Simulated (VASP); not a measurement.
# Counting the atoms in a cell of MnPt₃

MnPt₃ in the cubic space group Pm3̄m, with a = 3.918 Å. This is the relaxed structure, by r²SCAN in VASP.

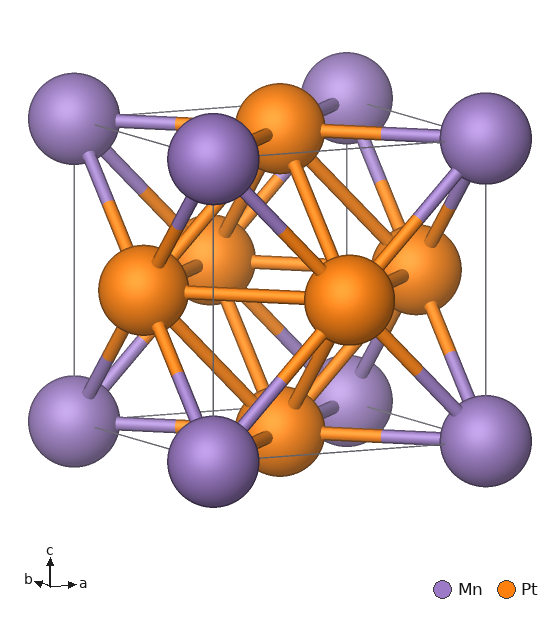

An atom on a face belongs half to this cell, one on an edge a quarter and one at a corner an eighth, since the neighbouring cells share it. That gives:

| element | place | drawn | share of each | atoms |
| --- | --- | --- | --- | --- |
| Mn | at a corner | 8 | 1/8 | 1 |
| Pt | on a face | 6 | 1/2 | 3 |

So the cell holds 1 Mn and 3 Pt, which is one formula unit of MnPt₃.

Its volume is 60.15 Å³ and the atoms in it weigh 640.19 u, so the density is 640.19 × 1.6605 / 60.15 = 17.67 g/cm³.

Cost of the run (VASP, cell relaxation, r2SCAN, spin-polarised, MnPt3, 4 atoms, k-mesh 5×5×5, cutoff 520 eV): 1.9 min of wall time on 2 MPI ranks of Intel Xeon 6975P-C (Granite Rapids), shared host.
